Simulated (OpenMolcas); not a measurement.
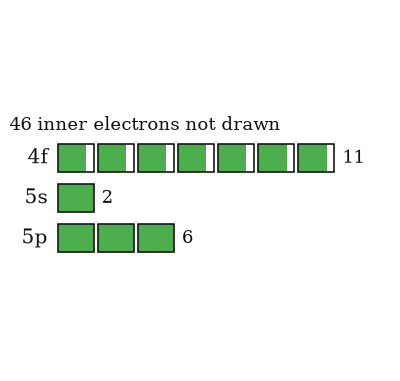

Figure 1. The outer shells of the leading configuration of the lowest level: a box for each of the 2l + 1 orbitals, shaded by the share of the shell that is filled, with the electron count at the right.

Er³⁺: multiconfigurational calculation (part 1 of 2)

- system: Er³⁺, among 7 point charges of −1 e at 2.47 Å, pentagonal bipyramid (D5h), axial distortion 1.02, whose field is part of the energies.
- method: state-averaged CASSCF, active space 11 electrons in the shell 4f, basis ANO-RCC-VDZP, DKH2 scalar Hamiltonian, spin-orbit coupling by RASSI with atomic mean-field integrals (OpenMolcas)

### The input
```
&GATEWAY
Coord
1

Er 0.0 0.0 0.0
Basis=ANO-RCC-VDZP
Group=NoSym
NoMove
AngMom=0.0 0.0 0.0
AMFI
XField
7 Angstrom 0
2.470000 0.000000 0.000000 -1.000000
0.763272 2.349110 0.000000 -1.000000
-1.998272 1.451830 0.000000 -1.000000
-1.998272 -1.451830 0.000000 -1.000000
0.763272 -2.349110 0.000000 -1.000000
0.000000 0.000000 2.519400 -1.000000
0.000000 0.000000 -2.519400 -1.000000
&SEWARD
&RASSCF
FileOrb=start.orb
Symmetry=1
Spin=4
nActEl=11 0 0
Inactive=27
Ras2=7
CIRoot=35 35 1
SDav=35
CIMx=300
Iter=120 100
PrWF=0.3
OrbListing=Nothing
MaxOrb=0
>>> COPY $Project.JobIph JOB001
&RASSCF
FileOrb=start.orb
Symmetry=1
Spin=2
nActEl=11 0 0
Inactive=27
Ras2=7
CIRoot=112 112 1
SDav=112
CIMx=300
Iter=120 100
PrWF=0.3
OrbListing=Nothing
MaxOrb=0
CIOnly
>>> COPY $Project.JobIph JOB002
&RASSI
NrOfJobIphs=2 30 68
1 2 3 4 5 6 7 8 9 10 11 12 13 14 15 16 17 18 19 20 21 22 23 24 25 26 27
28 29 30
1 2 3 4 5 6 7 8 9 10 11 12 13 14 15 16 17 18 19 20 21 22 23 24 25 26 27
28 29 30 31 32 33 34 35 36 37 38 39 40 41 42 43 44 45 46 47 48 49 50 51
52 53 54 55 56 57 58 59 60 61 62 63 64 65 66 67 68
IphNames
JOB001
JOB002
EJob
SpinOrbit
DIPRint=1.0
SOCoupling=1000.0
Subsets=2
Property=9
'ANGMOM' 1 'ANGMOM' 2 'ANGMOM' 3 'MLTPL  1' 1 'MLTPL  1' 2 'MLTPL  1' 3
'AMFI' 1 'AMFI' 2 'AMFI' 3
SOProperty=3
'ANGMOM' 1 'ANGMOM' 2 'ANGMOM' 3
```

The file start.orb holds starting orbitals from an earlier step. A driver script formed the levels outside the program, from RASSI's spin-orbit matrix and the active-space energies, averaged over the components of each term or state.

Launched with:
```bash
OMP_NUM_THREADS=1 MOLCAS_MEM=2252 MOLCAS_PROJECT=a pymolcas a.inp > a.log  # once for each step of the input, in one work folder
```

### Log (extracts)
```
--- SEWARD ---
Basis set label: ER.ANO-RCC...7S6P4D2F1G.

      Electronic valence basis set:
      ------------------
      Associated Effective Charge  68.000000 au
      Associated Actual Charge     68.000000 au
      Nuclear Model: Point charge

      Shell  nPrim  nBasis  Cartesian Spherical Contaminant
         s      25       7        X
         p      22       6        X
         d      15       4                 X
         f      11       2                 X
         g       4       1                 X
                  Relativistic Douglas-Kroll-Hess integrals:
                    - DKH order of Hamiltonian: 2
                    - DKH order of Properties : 0
                  Atomic mean-field integrals
--- RASSCF ---
Wave function specifications:
      -----------------------------

      Number of closed shell electrons          54
      Number of electrons in active shells      11
      Max number of holes in RAS1 space          0
      Max nr of electrons in RAS3 space          0
      Number of inactive orbitals               27
      Number of active orbitals                  7
      Number of secondary orbitals              34
      Spin quantum number                      1.5
      State symmetry                             1
Orbital specifications:
      -----------------------

      Symmetry species                           1
                                                 a
      Frozen orbitals                            0
      Inactive orbitals                         27
      Active orbitals                            7
      RAS1 orbitals                              0
      RAS2 orbitals                              7
      RAS3 orbitals                              0
      Secondary orbitals                        34
      Deleted orbitals                           0
      Number of basis functions                 68
      Number of CSFs                            35
      Number of root(s) required                35
      Iter CI   SX   CI       RASSCF       Energy    max ROT     max BLB   max BLB  Level Ln srch  Step   QN
          iter iter root      energy       change     param      element    value   shift minimum  type update
 Nr of preliminary CI iterations:   1
      Total energies have been shifted. Add               -13000.00 au
        1   1    8    0   -77.18597641    0.00E+00  -6.60E-02   34  59 1  3.69E-01*  0.00   0.00    SX    NO
        2   1    9    0   -77.21852094   -3.25E-02*  7.16E-02   29  54 1 -3.65E-01*  0.06   0.00    SX    NO
        3   1    8    0   -77.20682379    1.17E-02*  7.14E-02   31  56 1  3.95E-01*  0.00   0.00    SX    NO
        4   1    9    0   -77.21036079   -3.54E-03*  7.25E-02   29  54 1 -3.73E-01*  0.08   0.00    SX    NO
        5   1    8    0   -77.20115761    9.20E-03*  3.95E-02   29  54 1  4.05E-01*  0.00   0.50    SX   YES
        6   1    7    0   -77.33723448   -1.36E-01* -3.28E-03   29  54 1 -3.06E-02*  0.00   0.92    QN   YES
        7   1    6    0   -77.33812208   -8.88E-04*  5.86E-04   29  54 1  5.88E-03*  0.00   0.86    QN   YES
        8   1    5    0   -77.33814916   -2.71E-05*  3.03E-05   27  42 1  1.55E-04*  0.00   1.02    QN   YES
        9   1    4    0   -77.33814921   -5.14E-08* -4.20E-06   27  42 1  2.35E-05   0.00   1.11    QN   YES
       10   1    3    0   -77.33814921   -6.49E-10  -6.82E-07   24  36 1  6.73E-07   0.00   1.01    QN   YES
      Convergence after 10 iterations
       11   1    3    0   -77.33814921    0.00E+00  -6.82E-07   34  47 1 -2.75E-07   0.00   1.01    QN   YES
      Natural orbitals and occupation numbers for root  1
      sym 1:   1.500000   1.500000   2.000000   1.000000   2.000000   1.500000   1.500000
      Natural orbitals and occupation numbers for root  2
      sym 1:   1.500000   1.500000   2.000000   1.000000   2.000000   1.500000   1.500000
      Natural orbitals and occupation numbers for root  3
      sym 1:   1.499899   1.727581   1.500000   1.544838   1.500101   1.727581   1.500000
::    RASSCF root number  1 Total energy: -13077.42128892
::    RASSCF root number  2 Total energy: -13077.42128889
::    RASSCF root number  3 Total energy: -13077.42115968
::    RASSCF root number  4 Total energy: -13077.42115968
::    RASSCF root number  5 Total energy: -13077.42107723
::    RASSCF root number  6 Total energy: -13077.42107723
::    RASSCF root number  7 Total energy: -13077.42088845
::    RASSCF root number  8 Total energy: -13077.42088845
::    RASSCF root number  9 Total energy: -13077.42061177
::    RASSCF root number 10 Total energy: -13077.42061177
::    RASSCF root number 11 Total energy: -13077.42041522
::    RASSCF root number 12 Total energy: -13077.42041522
::    RASSCF root number 13 Total energy: -13077.42034493
::    RASSCF root number 14 Total energy: -13077.33850811
::    RASSCF root number 15 Total energy: -13077.33850811
::    RASSCF root number 16 Total energy: -13077.33845321
::    RASSCF root number 17 Total energy: -13077.33845321
::    RASSCF root number 18 Total energy: -13077.33829997
::    RASSCF root number 19 Total energy: -13077.33816612
::    RASSCF root number 20 Total energy: -13077.33748892
::    RASSCF root number 21 Total energy: -13077.33748892
::    RASSCF root number 22 Total energy: -13077.29132509
::    RASSCF root number 23 Total energy: -13077.29120955
::    RASSCF root number 24 Total energy: -13077.29120955
::    RASSCF root number 25 Total energy: -13077.29109590
::    RASSCF root number 26 Total energy: -13077.29109590
::    RASSCF root number 27 Total energy: -13077.29058724
::    RASSCF root number 28 Total energy: -13077.29058724
::    RASSCF root number 29 Total energy: -13077.29035681
::    RASSCF root number 30 Total energy: -13077.29035681
--- RASSCF ---
Wave function specifications:
      -----------------------------

      Number of closed shell electrons          54
      Number of electrons in active shells      11
      Max number of holes in RAS1 space          0
      Max nr of electrons in RAS3 space          0
      Number of inactive orbitals               27
      Number of active orbitals                  7
      Number of secondary orbitals              34
      Spin quantum number                      0.5
      State symmetry                             1
Orbital specifications:
      -----------------------

      Symmetry species                           1
                                                 a
      Frozen orbitals                            0
      Inactive orbitals                         27
      Active orbitals                            7
      RAS1 orbitals                              0
      RAS2 orbitals                              7
      RAS3 orbitals                              0
      Secondary orbitals                        34
      Deleted orbitals                           0
      Number of basis functions                 68
      Number of CSFs                           112
      Number of root(s) required               112
      Iter CI   SX   CI       RASSCF       Energy    max ROT     max BLB   max BLB  Level Ln srch  Step   QN
          iter iter root      energy       change     param      element    value   shift minimum  type update
 Nr of preliminary CI iterations:   1
        1   1    0    0-13077.21324719    0.00E+00   0.00E+00   34  59 1 -1.14E-02*  0.00   0.00    SX    NO
      Natural orbitals and occupation numbers for root  1
      sym 1:   1.551905   1.551517   1.615751   1.561654   1.615751   1.551905   1.551517
      Natural orbitals and occupation numbers for root  2
      sym 1:   1.549811   1.565514   1.593062   1.614397   1.588555   1.538930   1.549730
      Natural orbitals and occupation numbers for root  3
      sym 1:   1.588555   1.593062   1.549730   1.538930   1.565514   1.614397   1.549811
::    RASSCF root number  1 Total energy: -13077.33974142
::    RASSCF root number  2 Total energy: -13077.33971881
::    RASSCF root number  3 Total energy: -13077.33971881
::    RASSCF root number  4 Total energy: -13077.33965766
::    RASSCF root number  5 Total energy: -13077.33965766
::    RASSCF root number  6 Total energy: -13077.33957718
::    RASSCF root number  7 Total energy: -13077.33957718
::    RASSCF root number  8 Total energy: -13077.33950717
::    RASSCF root number  9 Total energy: -13077.33950717
::    RASSCF root number 10 Total energy: -13077.33948177
::    RASSCF root number 11 Total energy: -13077.33948172
::    RASSCF root number 12 Total energy: -13077.31311580
::    RASSCF root number 13 Total energy: -13077.31300805
::    RASSCF root number 14 Total energy: -13077.31300805
::    RASSCF root number 15 Total energy: -13077.31273551
::    RASSCF root number 16 Total energy: -13077.31273551
::    RASSCF root number 17 Total energy: -13077.31239816
::    RASSCF root number 18 Total energy: -13077.31239816
::    RASSCF root number 19 Total energy: -13077.31217183
::    RASSCF root number 20 Total energy: -13077.31217183
::    RASSCF root number 21 Total energy: -13077.29919346
::    RASSCF root number 22 Total energy: -13077.29919346
::    RASSCF root number 23 Total energy: -13077.29913441
::    RASSCF root number 24 Total energy: -13077.29913441
::    RASSCF root number 25 Total energy: -13077.29879198
::    RASSCF root number 26 Total energy: -13077.29879190
::    RASSCF root number 27 Total energy: -13077.29831405
::    RASSCF root number 28 Total energy: -13077.29831405
::    RASSCF root number 29 Total energy: -13077.29783034
::    RASSCF root number 30 Total energy: -13077.29783034
```

(Continued in part 2.) Outcome of the run: converged.

The OpenMolcas run behind this needed 34 s on one thread of Arm Neoverse V1. The host was shared with other jobs, which can slow a run.
